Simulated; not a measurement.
# Run report: MnHg, single-point calculation

The run: single-point calculation of MnHg (P4/mmm, 4 atoms in the cell). Method and program: DFT, PBE, PAW with the program's default frozen-core files, scalar-relativistic, spin-polarised.

The structure derives from an entry of the Crystallography Open Database. It belongs to a series of runs on one base structure; here: moments start +-; exchange couplings and spin waves by the force theorem, PAW files. Figures and captions count atoms from 1; the log counts them from 0 in places.

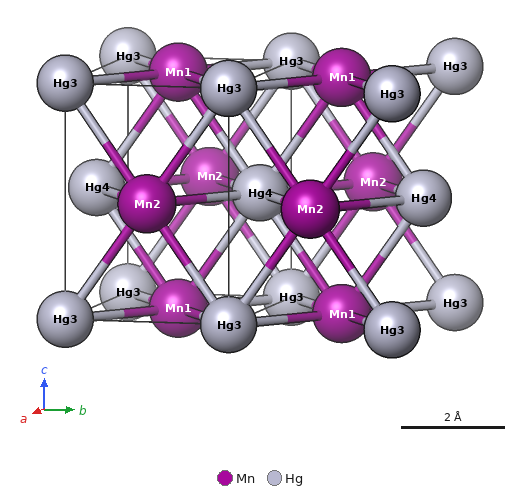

Figure 1. The structure as given in the input (ball-and-stick view of the cell of the calculation, repeated 1 × 2 × 1, seen slightly off an axis; atoms are numbered from 1 in the order of the input). Near neighbours in the crystal (not all of them lie inside the picture): Mn has 8 Hg at 2.85 Å; Hg has 8 Mn at 2.85 Å.

**Input**
```yaml
crystal:
  lattice:
    - [3.288, 3.288, 0.0]
    - [0.0, 0.0, 3.313]
    - [3.288, -3.288, 0.0]
  atoms:
    - { symbol: Mn, position: [0.5, 0.5, 0.0], spin: 3.8 }
    - { symbol: Mn, position: [0.0, 0.5, 0.5], spin: -3.8 }
    - { symbol: Hg, position: [0.0, 0.0, 0.0] }
    - { symbol: Hg, position: [0.5, 0.0, 0.5] }
magnetization:
  spin_polarized: true
kpoints:
  mp_grid: { grid: [6, 8, 6] }
scf:
  occupations: { method: fermi_dirac, width: 0.05 }
  lower_state_search: "off"
hamiltonian:
  xc: pbe
  pseudopotentials: { kind: paw }
output:
  eigenvalues: false
  eigenstates:
    nscf_kmesh: { grid: [6, 8, 6] }
    top_band: c49
    exchange_couplings: { magnetic: [{ species: Mn }] }
  write_density: true
  write_potential: true
  elf: true
  volumetric_format: npy
```

Command:
```bash
dft run input.yaml --threads 2 --pin off --max-ram 6144MiB --backend cpu --events-out ev --progress --plain --runs-dir out
```

**Output**
```
settings of this run that can trade accuracy for cost: output.eigenvalues: false. Do not mix this run's numbers with those of runs without the same settings; the input reference describes each key
Engine: dft, aarch64-unknown-linux-gnu
Pseudopotentials: kind: paw
Pseudopotential: Mn, paw, valence charge 15, recommended cutoff 420 eV (normal), Mn.paw
Pseudopotential: Hg, paw, valence charge 20, recommended cutoff 420 eV (normal), Hg.paw
Functional definition: PBE
  parameter kappa = 0.804
  parameter beta = 0.06672455060314922
  exchange = pbe_x(kappa = kappa, mu = beta*pi^2/3)
  correlation = pbe_c(beta = beta)
Crystal: 4 atoms, lattice volume = 71.633 Å³
Basis set: ecut = 420 eV, 1419 PW (Γ)
Bands: 47, of which v1, the nominal top of the filled ones, is band 35 counted from 1 (34 counted from 0)
Symmetry: 16 space group operations
Space group: P4/mmm (ITA 123), of the structure as read, at distance tolerance 4.2e-5 Å
Magnetic group: BNS 123.349 (UNI 1009), of the structure as read, at distance tolerance 4.2e-5 Å
k-points: 50 of 288
Non-local potential: Mn, projectors of the file, l = 0: 3, l = 1: 2, l = 2: 3, l = 3: 1
Non-local potential: Hg, projectors of the file, l = 0: 3, l = 1: 2, l = 2: 2, l = 3: 1
PAW form: soft (Blöchl's): semilocal exchange-correlation on the pseudo side does not see the compensation charge
PAW one-centre angular grid: Mn, 590 points (default); XC on 64 Gauss nodes
PAW one-centre angular grid: Hg, 590 points (default); XC on 64 Gauss nodes
Initial density: superposition of atomic densities (chi_scale 0.1, normalization cell)
Starting moments: Σ|m| = 7.6 μB on 2 of 4 sites
Starting magnetic order: antiferromagnet; a translation exchanges its spin sublattices: spin-degenerate at every k-point
Initial wavefunctions: pseudopotential atomic-orbital guess
Functional: x = pbe(κ = 0.804, μ = 0.2195149727645171), c = pbe(β = 0.06672455060314922)
SCF iter   1: F=—  HF=-35425.038025 eV  |F-HF|=—  |Δ(HF+E_count)|=         —  Δρ=5.80e-2 (↑5.80e-2 ↓5.80e-2)  dr2=1.23e1  dr2_m=2.75e-2  M=0.000 μB ∫|m|=7.272 μB  β_m=0.30  ethr=3.10e-3  ⟨swp⟩=4.5  Hψ=7564  notcnv=0  defer=34
preconditioner: auto → Kerker (q_TF=auto, 2.718 Å⁻¹)  [metal: Δε(μ)=0.015 eV  Ē_g=9.151 eV  σ=0.050 eV  W_gap=0.07  n_scr=30 (ndim 8)  ℏωp=27.0 eV  f_vac=0.000  D(μ)=5.72/eV (n_scr^D=64)]
spin=Collinear: Kerker preconditioning applied to the charge; magnetization (m = ρ↑ − ρ↓) channel mixes plain (no charge-response kernel on spin).
SCF iter   2: F=—  HF=-35423.489278 eV  |F-HF|=—  |Δ(HF+E_count)|=    1.55e0  Δρ=2.00e-2 (↑2.00e-2 ↓2.00e-2)  dr2=1.64e0  dr2_m=5.54e-2  M=0.000 μB ∫|m|=7.708 μB  β_m=0.30  ethr=3.10e-3  ⟨swp⟩=2.8  Hψ=3726  notcnv=0  defer=149
Mixer restart at iter 2: flushing history
spin-set hold released at iteration 2 (the charge has settled, or the pull on large starting moments outlasts its swing): the magnetisation degrees of freedom join the quasi-Newton model from the next iteration; the mixer history was flushed
SCF iter   3: F=—  HF=-35423.248531 eV  |F-HF|=—  |Δ(HF+E_count)|=   2.41e-1  Δρ=1.48e-2 (↑1.48e-2 ↓1.48e-2)  dr2=7.24e-1  dr2_m=4.96e-2  M=0.000 μB ∫|m|=7.805 μB  β_m=0.62  ethr=2.34e-3  ⟨swp⟩=2.0  Hψ=3082  notcnv=0  defer=154
SCF iter   4: F=—  HF=-35423.062387 eV  |F-HF|=—  |Δ(HF+E_count)|=   1.86e-1  Δρ=6.35e-3 (↑6.35e-3 ↓6.35e-3)  dr2=3.78e-2  dr2_m=1.86e-2  M=0.000 μB ∫|m|=8.021 μB  β_m=0.73  ethr=1.03e-3  ⟨swp⟩=2.7  Hψ=3623  notcnv=0  defer=163
SCF iter   5: F=—  HF=-35423.072611 eV  |F-HF|=—  |Δ(HF+E_count)|=   1.02e-2  Δρ=5.20e-3 (↑5.20e-3 ↓5.20e-3)  dr2=6.03e-2  dr2_m=6.10e-4  M=0.000 μB ∫|m|=8.101 μB  β_m=0.64  ethr=5.40e-5  ⟨swp⟩=2.4  Hψ=4501  notcnv=0  defer=166
SCF iter   6: F=—  HF=-35423.062197 eV  |F-HF|=—  |Δ(HF+E_count)|=   1.04e-2  Δρ=7.14e-4 (↑7.14e-4 ↓7.14e-4)  dr2=2.52e-4  dr2_m=2.26e-4  M=0.000 μB ∫|m|=8.109 μB  β_m=0.78  ethr=5.40e-5  ⟨swp⟩=2.2  Hψ=3879  notcnv=0  defer=166
SCF iter   7: F=—  HF=-35423.062435 eV  |F-HF|=—  |Δ(HF+E_count)|=   2.38e-4  Δρ=4.38e-4 (↑4.38e-4 ↓4.38e-4)  dr2=3.79e-4  dr2_m=3.41e-6  M=0.000 μB ∫|m|=8.109 μB  β_m=0.89  ethr=3.60e-7  ⟨swp⟩=2.0  Hψ=4061  notcnv=0  defer=166
SCF iter   8: F=—  HF=-35423.062412 eV  |F-HF|=—  |Δ(HF+E_count)|=   2.36e-5  Δρ=3.56e-5 (↑3.56e-5 ↓3.56e-5)  dr2=2.83e-6  dr2_m=2.08e-7  M=0.000 μB ∫|m|=8.110 μB  β_m=0.94  ethr=3.60e-7  ⟨swp⟩=2.0  Hψ=2565  notcnv=0  defer=166
SCF iter   9: F=—  HF=-35423.062407 eV  |F-HF|=—  |Δ(HF+E_count)|=   4.69e-6  Δρ=1.90e-5 (↑1.90e-5 ↓1.90e-5)  dr2=9.07e-7  dr2_m=2.04e-8  M=0.000 μB ∫|m|=8.110 μB  β_m=0.97  ethr=4.04e-9  ⟨swp⟩=2.0  Hψ=2958  notcnv=0  defer=166
SCF iter  10: F=-35423.062407 eV  HF=-35423.062407 eV  |F-HF|=4.00e-8  |Δ(HF+E_count)|=   7.70e-8  Δρ=4.51e-6 (↑4.51e-6 ↓4.51e-6)  dr2=5.76e-8  dr2_m=3.29e-10  M=0.000 μB ∫|m|=8.110 μB  ethr=1.43e-10  ⟨swp⟩=8.3  Hψ=8906  notcnv=0
SCF 1 converged in 10 iterations: F = -35423.062407 eV  dr2 = 5.76e-8
  greatest PAW one-centre occupation: 1.003 electrons in one spin orbital (limit 2), on the Mn atom at site 1 (counted from 0), in its partial waves of l = 1
```

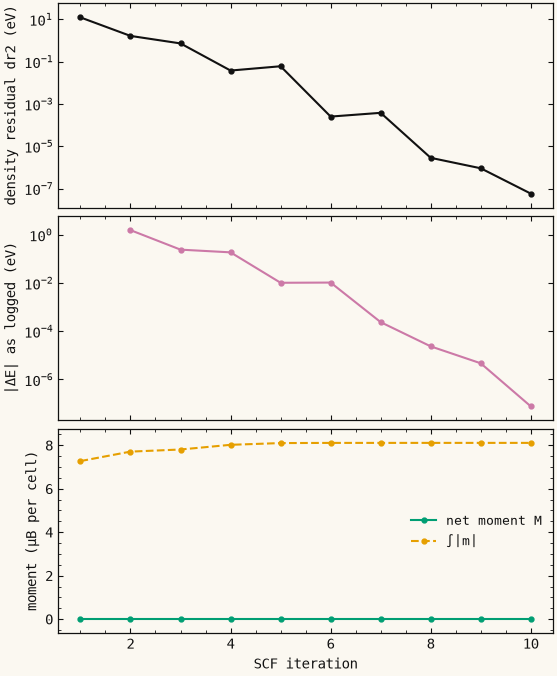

Figure 2. Convergence of the self-consistent field: density residual dr2, size of the energy change and magnetic moment against the SCF iteration. The residual falls almost steadily, with no more than small rises. The net moment stays at 0.0 μB per cell.

```
NSCF: frozen V_eff on 50 k-points
Exchange couplings: 0 of 2 parts done
Exchange couplings: 1 of 2 parts done
Exchange couplings: 0 of 5 parts done
Exchange couplings: 1 of 5 parts done
Exchange couplings: 2 of 5 parts done
Exchange couplings: 3 of 5 parts done
Exchange couplings: 4 of 5 parts done
SCF converged after 10 iterations
Magnetization: 0.0000 μB (35.0000 up, 35.0000 down)
Absolute magnetization: 8.1122 μB (∫|ρ↑−ρ↓|, with the PAW one-centre terms)
Spin contamination: 4.0448 ħ² per cell (⟨S²⟩ above its minimum at these occupations)
Per-site moments (μB) at R_I (Å): [(3.8464858389419163, 1.1775747433980837), (-3.8464858389419163, 1.1775747433980837), (-1.6425882695044148e-16, 1.1775747433980837), (1.6425882695044148e-16, 1.1775747433980837)]
Free energy (F): -35423.062407 eV
Harris-Foulkes:  -35423.062407 eV  (|F-HF|=4.00e-8)
Internal energy: -35423.030477 eV  (E = F + TS)
E sigma→0 (E₀):  -35423.046442 eV
Entropy (-TS):   -0.031929 eV (-7.982 meV/atom)
Fermi energy:    16.492031 eV
--- Per-component energies (eV) ---
  E_band       = -1168.366721
  E_kinetic    = 1811.004791
  E_local      = -8411.641346  (includes V_loc(G=0)·N_el)
  E_nonlocal   = 640.893691
  E_hartree    = 3549.143318
  E_xc         = -666.445543
  E_vxc        = -813.376158  (∫ρ·V_xc dr)
  E_paw        = -22497.541338  (= ΣΔE_a)
  E_vpaw       = -1493.529171  (= ΣTr[D̂ρ^β])
  E_aug_tail   = 0.001867  (compensation charges beyond the density's cutoff)
  E_ewald      = -9848.445916
  E_smearing   = -0.031929  (= −TS)
  E_closure    = -0.000000  (closes the sum)
  Σ components = -35423.062407   (vs F -35423.062407, Δ=0.00e0)
--- Band table (eV; the first three rows and the last of 100) ---
  k-point 0 ↑: bands = ["-98.9376", "-98.9371", "-64.7432", "-60.6569", "-47.3713", "-47.3692", "-47.3590", "-47.3590", "-47.3427", "-47.3427", "-33.5326", "-33.5326", "-33.4331", "-29.5132", "-29.5132", "-29.4364", "6.9271", "8.1171", "8.2581", "8.2762", "8.4630", "8.9807", "8.9807", "9.4646", "9.4646", "9.5086", "10.1129", "12.5197", "13.8763", "14.0208", "14.6017", "14.6017", "15.0253", "15.0253", "15.7640", "16.9745", "17.7604", "18.0097", "18.0097", "19.3168", "20.4691", "21.4937", "21.7267", "21.7267", "25.9772", "28.2057", "28.2057"]
  k-point 1 ↑: bands = ["-98.9375", "-98.9371", "-64.7432", "-60.6569", "-47.3712", "-47.3694", "-47.3583", "-47.3583", "-47.3434", "-47.3433", "-33.5327", "-33.5326", "-33.4332", "-29.5135", "-29.5133", "-29.4364", "7.1447", "8.2135", "8.3123", "8.3632", "8.4613", "9.0116", "9.0362", "9.4331", "9.4584", "9.4602", "9.9269", "12.0529", "13.8093", "13.9284", "14.2308", "14.4790", "14.5984", "15.3715", "16.2034", "17.0494", "17.8221", "17.8367", "18.0042", "19.4018", "21.0516", "21.2541", "21.3674", "21.9649", "26.8625", "27.9139", "28.0812"]
  k-point 2 ↑: bands = ["-98.9374", "-98.9372", "-64.7432", "-60.6569", "-47.3708", "-47.3697", "-47.3567", "-47.3566", "-47.3449", "-47.3449", "-33.5331", "-33.5326", "-33.4332", "-29.5139", "-29.5133", "-29.4365", "7.7233", "8.3827", "8.4749", "8.5147", "8.6174", "9.0949", "9.1752", "9.3320", "9.3489", "9.4262", "9.4931", "10.7619", "13.6515", "13.8286", "13.8869", "14.2434", "14.5918", "15.9815", "16.2101", "17.1004", "17.5423", "17.9933", "18.1020", "19.1264", "20.2139", "20.5706", "23.1323", "23.6522", "26.3549", "27.4060", "28.0180"]
  k-point 49 ↓: bands = ["-98.9371", "-98.9371", "-64.7422", "-60.6557", "-47.3830", "-47.3830", "-47.3623", "-47.3526", "-47.3472", "-47.3374", "-33.5315", "-33.5315", "-33.4488", "-29.5117", "-29.5117", "-29.4563", "8.0279", "8.1289", "8.4884", "8.4884", "8.9477", "9.0384", "9.0384", "9.0755", "10.0695", "10.0695", "12.5100", "12.5100", "14.0285", "14.4147", "14.4963", "14.9428", "14.9457", "14.9457", "15.1123", "15.7413", "15.7413", "17.2891", "17.9460", "18.1794", "19.2539", "19.2539", "20.0852", "20.8327", "28.1768", "28.1768", "28.2532"]
settings of this run that can trade accuracy for cost: output.eigenvalues: false. Do not mix this run's numbers with those of runs without the same settings; the input reference describes each key
```

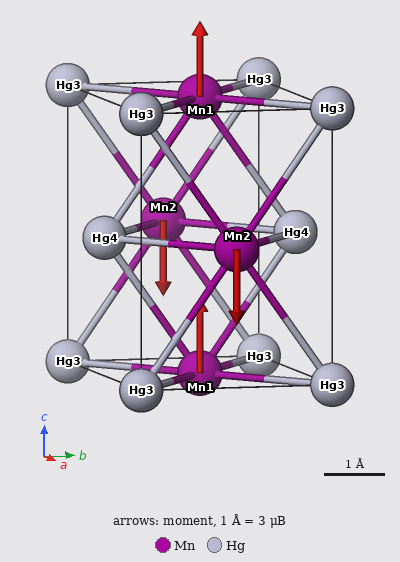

Figure 3. Magnetic moments of the sites as red arrows (ball-and-stick view of the cell of the calculation, seen slightly off an axis; atoms are numbered from 1 in the order of the input); small moments hardly show. The run is collinear, so the axis drawn is arbitrary. Site moments: Mn1 (3.85 μB); Mn2 (−3.85 μB). They are counted near the atoms and needn't add up to the moment of the cell.

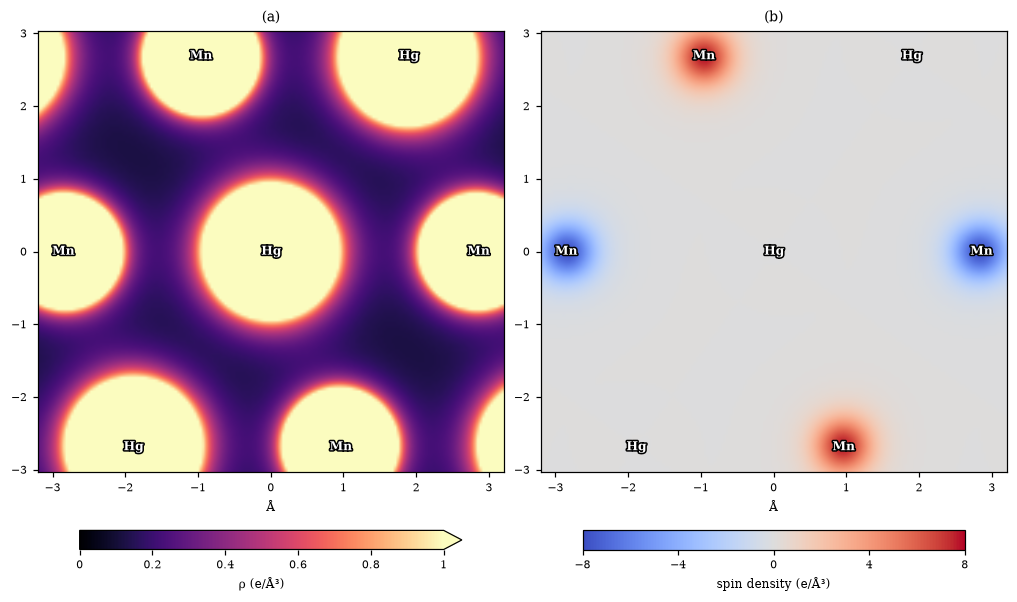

Figure 4. (a) valence pseudo-density; (b) spin density on the (111) plane of the conventional cell of the magnetic structure. The plane passes through Mn and Hg nuclei. Mn–Hg (2.85 Å): ρ at the midpoint is about 0.24 e/Å³. Away from the nuclei the density in this plane falls to 0.12 e/Å³ at its lowest. The cell of the calculation (4 atoms) carries 0.0 μB net. Core electrons are frozen (PAW), so the fields are smoothed inside the atomic spheres.

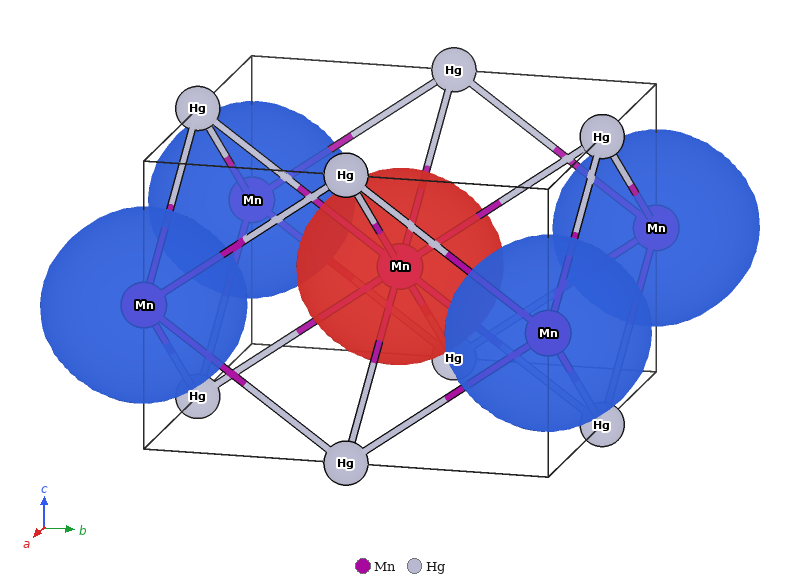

Figure 5. Isosurfaces of the spin density at +0.08 (red) and −0.08 e/Å³ (blue), seen slightly off an axis. Sticks mark near contacts. The outline is the cell set on symmetry axes of the magnetic structure. The cell of the calculation (4 atoms) carries 0.0 μB net.

**Summary**

```csv
quantity,value
outcome,converged
space group (tolerance 0.01 Å),P4/mmm (123)
electrons treated,70
free energy,−35423.0624 eV
Fermi energy,16.492 eV
net moment of the cell,0.00 μB
integrated absolute moment,8.11 μB
hardware,"2 threads of Arm Neoverse V1, 24 GiB of memory available, shared host"
wall time,3.1 min (CPU time 6.1 min)
peak memory,1.1 GiB
```

**Notes**

Spin–orbit coupling is left out, which matters for Hg.
